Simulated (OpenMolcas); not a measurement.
# Os⁴⁺ among point charges: CASSCF and CASPT2 levels and susceptibility, part 2 of 2

How does a field of 6 point charges split the states of Os⁴⁺, and what χT follows?

OpenMolcas 26.06; ANO-RCC-VTZP, DKH2, active space 4 electrons in 5 orbitals (5d), orbitals: per spin and parity. Surroundings: 6 point charges of -1.7 e arranged as a tetragonal octahedron (D4h), 1.85 Å from the ion, with the axial distance 1.869 Å. The steps go on from the part before.

## Step 6: State interaction with spin-orbit coupling

Contents of a.inp:

```
&RASSI
NrOfJobIphs=3 5 45 50
1 2 3 4 5
1 2 3 4 5 6 7 8 9 10 11 12 13 14 15 16 17 18 19 20 21 22 23 24 25 26 27
28 29 30 31 32 33 34 35 36 37 38 39 40 41 42 43 44 45
1 2 3 4 5 6 7 8 9 10 11 12 13 14 15 16 17 18 19 20 21 22 23 24 25 26 27
28 29 30 31 32 33 34 35 36 37 38 39 40 41 42 43 44 45 46 47 48 49 50
IphNames
JOB001
JOB002
JOB003
EJob
SpinOrbit
DIPRint=1.0
SOCoupling=1000.0
Subsets=2
Property=9
'ANGMOM' 1 'ANGMOM' 2 'ANGMOM' 3 'MLTPL  1' 1 'MLTPL  1' 2 'MLTPL  1' 3
'AMFI' 1 'AMFI' 2 'AMFI' 3
SOProperty=3
'ANGMOM' 1 'ANGMOM' 2 'ANGMOM' 3
```

Started as:

```bash
$ OMP_NUM_THREADS=1 MOLCAS_MEM=1689 MOLCAS_PROJECT=a pymolcas a.inp > a.log
```

The program printed:

```text
SPIN-FREE ENERGIES:
  (Shifted by EMIN (a.u.) =     -17245.9806551403)

 SF State       Relative EMIN(au)   Rel lowest level(eV)    D:o, cm**(-1)      L_eff

     1             0.0000000000        0.0000000000              0.0000         2.0
     2             0.0038117008        0.1037216618            836.5716         2.0
     6             0.0361296181        0.9831369922           7929.5346         3.9
     7             0.0361296181        0.9831369922           7929.5346         3.9
     8             0.0376271807        1.0238877464           8258.2116         4.0
     3             0.0609729625        1.6591588339          13382.0185         2.0
     4             0.0626720103        1.7053922793          13754.9164         2.0
     5             0.0626720103        1.7053922793          13754.9164         2.0
    51             0.0796425345        2.1671837674          17479.5159         4.8
    52             0.0796425345        2.1671837674          17479.5159         4.8
    53             0.0810779210        2.2062426250          17794.5468         4.7
    54             0.0830716381        2.2604944315          18232.1172         5.1
    55             0.0847516757        2.3062105829          18600.8428         5.1
     9             0.0853960599        2.3237451700          18742.2688         4.8
    10             0.0872690869        2.3747128323          19153.3507         4.9
    11             0.0881233767        2.3979592411          19340.8456         3.8
    12             0.0894485809        2.4340198836          19631.6943         3.8
    13             0.0894485809        2.4340198836          19631.6943         3.8
    14             0.0923764736        2.5136919023          20274.2925         3.8
    15             0.0923764736        2.5136919023          20274.2925         3.8
    16             0.0938817152        2.5546516130          20604.6548         3.8
    17             0.1014961188        2.7618500901          22275.8232         4.0
    18             0.1023876605        2.7861101767          22471.4940         3.0
    56             0.1125551412        3.0627814207          24702.9981         3.9
    19             0.1179742283        3.2102422944          25892.3503         3.3
    20             0.1196769041        3.2565744625          26266.0444         3.3
    57             0.1282479852        3.4898054618          28147.1793         5.2
    58             0.1282479852        3.4898054618          28147.1793         5.2
    59             0.1282677447        3.4903431427          28151.5160         5.8
    60             0.1302068237        3.5431081721          28577.0946         5.2
    21             0.1359079419        3.6982435010          29828.3454         4.3
    22             0.1359593030        3.6996411071          29839.6179         4.2
    23             0.1359593030        3.6996411071          29839.6179         4.2
    61             0.1376930343        3.7468183400          30220.1279         4.9
    62             0.1386209458        3.7720680979          30423.7810         4.9
    63             0.1386209458        3.7720680979          30423.7810         4.9
    24             0.1449799163        3.9451045007          31819.4137         4.0
    25             0.1465475971        3.9877632673          32163.4798         4.0
    26             0.1465475971        3.9877632673          32163.4798         4.0
    27             0.1503770772        4.0919687315          33003.9536         3.8
Eigenvalues of complex Hamiltonian:
   -----------------------------------
  (Shifted by EMIN (a.u.) =     -17245.9806551403)

 SO State       Relative EMIN(au)   Rel lowest level(eV)    D:o, cm**(-1)     J-value

     1            -0.0420220130        0.0000000000              0.0000         1.5
     2            -0.0258121448        0.4410929844           3557.6548         1.6
     3            -0.0237216086        0.4979793709           4016.4745         1.9
     4            -0.0237216086        0.4979793712           4016.4745         1.9
     5            -0.0136489465        0.7720704715           6227.1683         1.9
     6            -0.0132435041        0.7831031210           6316.1526         2.2
     7            -0.0101401955        0.8675484491           6997.2501         2.3
     8            -0.0101401955        0.8675484489           6997.2501         2.3
     9            -0.0077425506        0.9327916909           7523.4724         2.2
    10            -0.0042217351        1.0285979611           8296.2020         2.4
    11             0.0212605995        1.7220076090          13888.9280         2.6
    12             0.0214868238        1.7281634875          13938.5785         2.9
    13             0.0214868239        1.7281634885          13938.5785         2.9
    14             0.0218281123        1.7374504204          14013.4827         3.1
    15             0.0270142613        1.8785727239          15151.7108         3.0
    16             0.0277335789        1.8981463520          15309.5828         3.0
    17             0.0277925874        1.8997520547          15322.5337         2.7
    18             0.0278315014        1.9008109601          15331.0743         2.9
    19             0.0278315014        1.9008109607          15331.0743         2.9
    20             0.0396416075        2.2221803181          17923.0930         2.9
    21             0.0427949623        2.3079874751          18615.1744         2.0
    22             0.0435832124        2.3294368527          18788.1753         3.0
    23             0.0435832124        2.3294368521          18788.1753         3.0
    24             0.0443462770        2.3502008975          18955.6486         2.3
    25             0.0458867802        2.3921201245          19293.7500         2.3
    26             0.0458867802        2.3921201247          19293.7500         2.3
    27             0.0469129618        2.4200439500          19518.9708         3.0
    28             0.0474032993        2.4333867113          19626.5874         3.4
    29             0.0478157732        2.4446106975          19717.1150         2.9
    30             0.0478157732        2.4446106977          19717.1150         2.9
    31             0.0480895858        2.4520615181          19777.2099         2.9
    32             0.0499403939        2.5024245744          20183.4154         3.3
    33             0.0499935182        2.5038701590          20195.0748         2.9
    34             0.0499935181        2.5038701572          20195.0748         2.9
    35             0.0687773706        3.0150048223          24317.6539         3.7
    36             0.0688926831        3.0181426352          24342.9620         3.6
    37             0.0688926831        3.0181426359          24342.9620         3.6
    38             0.0719630094        3.1016904697          25016.8208         3.9
    39             0.0719630094        3.1016904691          25016.8208         3.9
    40             0.0734762405        3.1428675843          25348.9366         2.4
    41             0.0744534329        3.1694583450          25563.4055         4.2
Weights of the five most important spin-orbit-free states for each spin-orbit state.

 SO State  Total energy (au)           Spin-free states, spin, and weights
 -------------------------------------------------------------------------------------------------------
    1        -0.042022       1 2.0  0.2584    2 2.0  0.1975    6 1.0  0.0942    7 1.0  0.0942    8 1.0  0.0816
    2        -0.025812       1 2.0  0.6813    7 1.0  0.0895    6 1.0  0.0895    3 2.0  0.0621   12 1.0  0.0162
    3        -0.023722       2 2.0  0.4303    1 2.0  0.2414    8 1.0  0.0814    6 1.0  0.0712    4 2.0  0.0578
    4        -0.023722       2 2.0  0.4303    1 2.0  0.2414    8 1.0  0.0814    7 1.0  0.0712    5 2.0  0.0578
    5        -0.013649       1 2.0  0.5791    2 2.0  0.2516    7 1.0  0.0465    6 1.0  0.0465    5 2.0  0.0212
    6        -0.013244       2 2.0  0.4250    1 2.0  0.3977    8 1.0  0.0753    3 2.0  0.0276    6 1.0  0.0102
    7        -0.010140       1 2.0  0.5869    2 2.0  0.2824    8 1.0  0.0450    5 2.0  0.0118    6 1.0  0.0114
    8        -0.010140       1 2.0  0.5869    2 2.0  0.2824    8 1.0  0.0450    4 2.0  0.0118    7 1.0  0.0114
    9        -0.007743       2 2.0  0.8611    6 1.0  0.0355    7 1.0  0.0355    5 2.0  0.0107    4 2.0  0.0107
   10        -0.004222       2 2.0  0.6300    1 2.0  0.3164   36 1.0  0.0067   37 1.0  0.0067   16 1.0  0.0051
   11         0.021261       6 1.0  0.1872    7 1.0  0.1872    1 2.0  0.1530    2 2.0  0.1392    8 1.0  0.1005
   12         0.021487       7 1.0  0.2677    8 1.0  0.1782   51 0.0  0.1593    3 2.0  0.0555   11 1.0  0.0534
```

These steps: 39 s of run time, 1 thread, shared host.

Spin-free states, with their symmetry labels:

```tsv
state	degeneracy	E (cm-1)	free-ion L (%)
5B1	1	0	D (100)
5A1	1	837	D (100)
3E	2	7930	H (44)
3A2	1	8258	H (45)
5B2	1	13382	D (100)
5E	2	13755	D (100)
1E	2	17480	G (51)
1B2	1	17795	G (52)
1A1	1	18232	I (66)
1B1	1	18601	I (67)
3B1	1	18742	H (88)
3A1	1	19153	H (89)
3A2	1	19341	H (43)
3E	2	19632	H (45)
3E	2	20274	F (53)
3B2	1	20605	F (54)
3A1	1	22276	G (99)
3B1	1	22471	F (99)
1A1	1	24703	G (41)
3B1	1	25892	G (53)
3A1	1	26266	G (58)
1E	2	28147	I (60)
1B1	1	28152	I (94)
1B2	1	28577	I (61)
```

With spin-orbit coupling:

```tsv
E (cm-1)	Degeneracy	Label	2S+1	g
0.0	1	A1	5	
3558	1	A2	5	
4016	2	E	5	0.00 0.00 1.69
6227	1	B1	5	
6316	1	A1	5	
6997	2	E	5	0.00 0.00 0.61
7523	1	B2	5	
8296	1	B1	5	
13889	1	A1	3	
13939	2	E	3	0.00 0.00 1.91
14013	1	B2	3	
15152	1	A2	3	
15310	1	B1	3	
15323	1	A1	3	
15331	2	E	3	0.00 0.00 0.66
17923	1	A1	5	
18615	1	A2	5	
18788	2	E	5	0.00 0.00 0.86
18956	1	B2	5	
19294	2	E	5	0.00 0.00 1.05
19519	1	A1	3	
19627	1	B1	3	
19717	2	E	5	0.00 0.00 2.45
19777	1	A2	5
```

The table of states holds 24 of 76 computed; the rest, higher up, is left out. Principal g values are given for doublets only; a zero marks a field direction without first-order Zeeman splitting.

Powder χT (cm³ K/mol): 0.00 at 2 K, 0.00 at 5 K, 0.00 at 10 K, 0.01 at 20 K, 0.02 at 50 K, 0.04 at 100 K, 0.07 at 150 K, 0.09 at 200 K, 0.11 at 250 K, 0.13 at 300 K.

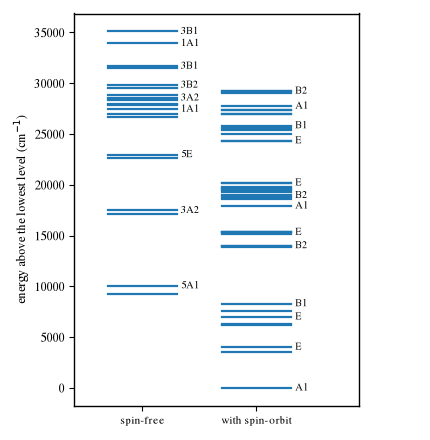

The states in the field without (left) and with (right) spin-orbit coupling.

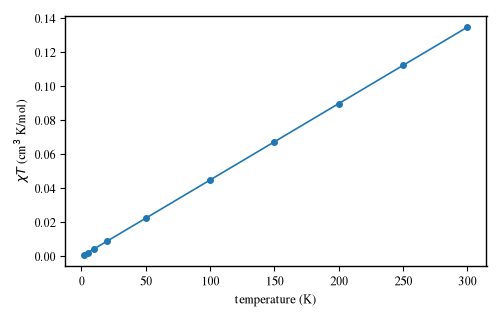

χT against temperature.

Orbitals of the lowest block (energies include the constant potential of the surroundings):

```tsv
shell	space	energy (hartree)	mean occupation	⟨r²⟩ (bohr²)
1s	inactive	-2722.5994	2.000	0.000402
2s	inactive	-478.8778	2.000	0.00656
2p	inactive	-418.7044	6.000	0.00546
3s	inactive	-112.9162	2.000	0.0428
3p	inactive	-94.8175	6.000	0.0435
3d	inactive	-73.6658	10.000	0.0364
4s	inactive	-24.1381	2.000	0.211
4p	inactive	-18.0613	6.000	0.239
4d	inactive	-10.1852	10.000	0.277
4f	inactive	-1.4191	14.000	0.368
5s	inactive	-2.7336	2.000	1.15
5p	inactive	-1.0336	6.000	1.50
5d	RAS2		4.000	2.75
```

## Step 7: CASPT2: IPEA 0.25, imaginary shift 0.1 (closed shells correlated: 5s 5p)

Contents of a.inp:

```
>>> COPY JOB001 $Project.JobIph
&CASPT2
Multistate=5 1 2 3 4 5
NoMult
Frozen=14 16
IPEA=0.25
Imaginary=0.1
MaxIter=60
WThr=0.0 0.3 0.05
PrWF=0.5
NoMix
>>> COPY JOB002 $Project.JobIph
&CASPT2
Multistate=45 1 2 3 4 5 6 7 8 9 10 11 12 13 14 15 16 17 18 19 20 21 22
23 24 25 26 27 28 29 30 31 32 33 34 35 36 37 38 39 40 41 42 43 44 45
NoMult
Frozen=14 16
IPEA=0.25
Imaginary=0.1
MaxIter=60
WThr=0.0 0.3 0.05
PrWF=0.5
NoMix
>>> COPY JOB003 $Project.JobIph
&CASPT2
Multistate=50 1 2 3 4 5 6 7 8 9 10 11 12 13 14 15 16 17 18 19 20 21 22
23 24 25 26 27 28 29 30 31 32 33 34 35 36 37 38 39 40 41 42 43 44 45 46
47 48 49 50
NoMult
Frozen=14 16
IPEA=0.25
Imaginary=0.1
MaxIter=60
WThr=0.0 0.3 0.05
PrWF=0.5
NoMix
```

The program printed, shortened:

```text
[...]
      Active orbitals                            5   0
[...]
      E2 (Variational):          -0.2728560684
      Total energy:          -17246.2535112087
[...]
::    CASPT2 Root  1     Total energy: -17246.25351121
::    CASPT2 Root  2     Total energy: -17246.24970220
[...]
::    CASPT2 Root 27     Total energy: -17246.07420761
::    CASPT2 Root 28     Total energy: -17246.06953581
::    CASPT2 Root 29     Total energy: -17246.05105451
::    CASPT2 Root 30     Total energy: -17246.05105453
```

Time for this run: 42 s (1 thread, shared host).

SS-CASPT2: lowest energy less the reference's lowest, -0.2729 hartree; reference weights 0.940 to 0.960.

States without spin-orbit coupling:

```tsv
state	degeneracy	E (cm-1)	free-ion L (%)
5B1	1	0	D (100)
5A1	1	836	D (100)
3E	2	6014	H (44)
3A2	1	6336	H (45)
5B2	1	13480	D (100)
5E	2	13846	D (100)
1E	2	14520	G (51)
1B2	1	14797	G (52)
1A1	1	14803	I (66)
1B1	1	15158	I (67)
3A2	1	16291	H (43)
3B1	1	16535	H (88)
3E	2	16713	H (45)
3A1	1	16869	H (89)
3E	2	17516	F (53)
3B2	1	17653	F (54)
3B1	1	19147	F (99)
3A1	1	19197	G (99)
1A1	1	20836	G (41)
3B1	1	22309	G (53)
3A1	1	22699	G (58)
1E	2	24604	I (60)
1B1	1	24798	I (94)
1B2	1	25071	I (61)
```

With spin-orbit coupling:

| E (cm-1) | Degeneracy | Label | 2S+1 | g |
| --- | --- | --- | --- | --- |
| 0 | 1 | A1 | 3 |  |
| 4180 | 1 | A2 | 5 |  |
| 4620 | 2 | E | 5 | 0.00 0.00 1.70 |
| 7100 | 1 | B1 | 5 |  |
| 7180 | 1 | A1 | 5 |  |
| 7890 | 2 | E | 5 | 0.00 0.00 0.78 |
| 8390 | 1 | B2 | 5 |  |
| 9320 | 1 | B1 | 5 |  |
| 12970 | 2 | E | 3 | 0.00 0.00 2.00 |
| 13090 | 1 | B2 | 3 |  |
| 13760 | 1 | A1 | 3 |  |
| 14300 | 1 | B1 | 3 |  |
| 14370 | 1 | A1 | 3 |  |
| 14710 | 1 | A2 | 3 |  |
| 14910 | 2 | E | 3 | 0.00 0.00 0.47 |
| 17920 | 1 | A1 | 5 |  |
| 18600 | 1 | A2 | 5 |  |
| 18690 | 2 | E | 3 | 0.00 0.00 1.43 |
| 19090 | 1 | B2 | 3 |  |
| 19200 | 1 | A1 | 3 |  |
| 19270 | 1 | B1 | 3 |  |
| 19310 | 2 | E | 3 | 0.00 0.00 1.59 |
| 20020 | 2 | E | 5 | 0.00 0.00 4.57 |
| 20070 | 1 | B2 | 5 |  |

Powder χT (cm³ K/mol): 0.00 at 2 K, 0.00 at 5 K, 0.00 at 10 K, 0.01 at 20 K, 0.02 at 50 K, 0.04 at 100 K, 0.06 at 150 K, 0.07 at 200 K, 0.09 at 250 K, 0.11 at 300 K.

## Step 8: The methods side by side

A. CASSCF
B. SS-CASPT2, IPEA 0.25, imaginary shift 0.1 (closed shells correlated: 5s 5p)

```tsv
method	ground state	first state of that spin (cm-1)	first gap with spin-orbit (cm-1)	χT at 300 K
A	5B1	5A1 836.6	3557.7	0.13
B	5B1	5A1 836	4184.5	0.11
```

## Step 9: Results

This closing draws on all 2 parts.

| quantity | value |
| --- | --- |
| method | SS-CASPT2, IPEA 0.25, imaginary shift 0.1 (closed shells correlated: 5s 5p) |
| spin-free ground state | 5B1, 1-fold in its orbital part |
| first state of the same spin within the active space | 5A1 at 836 cm⁻¹ |
| lowest level | 1-fold A1 |
| next level | 4184.5 cm⁻¹ |
| χT at 300 K | 0.11 cm³ K/mol |
| effective moment at 300 K | 0.94 μB |

Cost by method:

```tsv
method	time of its own steps	time with the reference
A. CASSCF	39 s	39 s
B. SS-CASPT2, IPEA 0.25, imaginary shift 0.1, +5s 5p	42 s	80 s
```

Times are of one thread on a shared host.

**Reading.** The spin-free ground state (5B1) comes to 100 % from free-ion D terms and keeps the highest spin of the shell. χT at 300 K is 0.11, against 3.01 cm³ K/mol for the spin alone, so spin-orbit coupling lowers it. An active space of the d shell alone favours high spin; real ions in strong fields can be low spin. The field of point charges can differ much from that of real complexes. With metal d orbitals alone active, the gaps between spin states are rough; where two lie within a few thousand cm-1, their order is open. Point charges carry no covalency, so the field is a model and not that of real ligands.

Of two timed runs behind this, the shorter took 39 s of wall time and the longer 42 s, on one thread (processor not recorded).
